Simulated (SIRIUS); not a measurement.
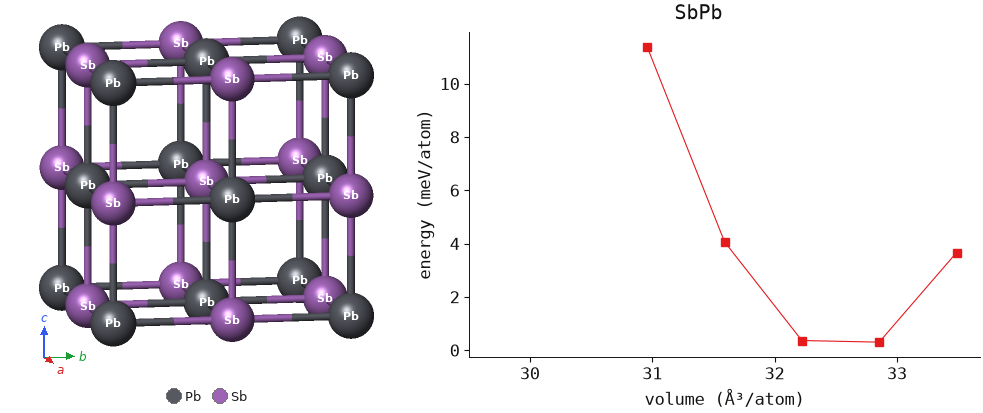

The plot gives the computed energy against volume for SbPb, space group Fm-3m (No. 225). The conventional cell is drawn beside the plot.

Structure:
```
Pb Sb
1.0
     0.00000    3.16124    3.16124
     3.16124    0.00000    3.16124
     3.16124    3.16124    0.00000
Pb Sb
1 1
Direct
  0.00000 0.00000 0.00000
  0.50000 0.50000 0.50000
```

How it was computed, with SIRIUS 7.12.0: all-electron LAPW DFT, no spin polarisation; energies at scaled volumes of the given cell, shape and fractions fixed, counted from the fit's minimum, third-order Birch-Murnaghan fit. Level: PBE.

| setting | value |
| --- | --- |
| k mesh | 7×7×7 |
| occupations | Fermi–Dirac |
| smearing width | 0.05 eV |
| potentials | all electron FP LAPW |
| program settings | basis apw+lo standard, gk cutoff 3.4 1/bohr, pw cutoff 20 1/bohr |

The points at volume 29.70 Å³/atom and 30.33 Å³/atom are left out of the plot. What values does the calculation give there?

```
volume (Å³/atom)  energy (meV/atom)
           29.70              39.24
           30.33              22.67
```

Limits of the calculation: spin-orbit coupling left out, heavy elements.

A run of the PBE equation of state behind this (2 atoms in its input) took 10 min on one thread of Arm Neoverse V2. The host was shared with other jobs.
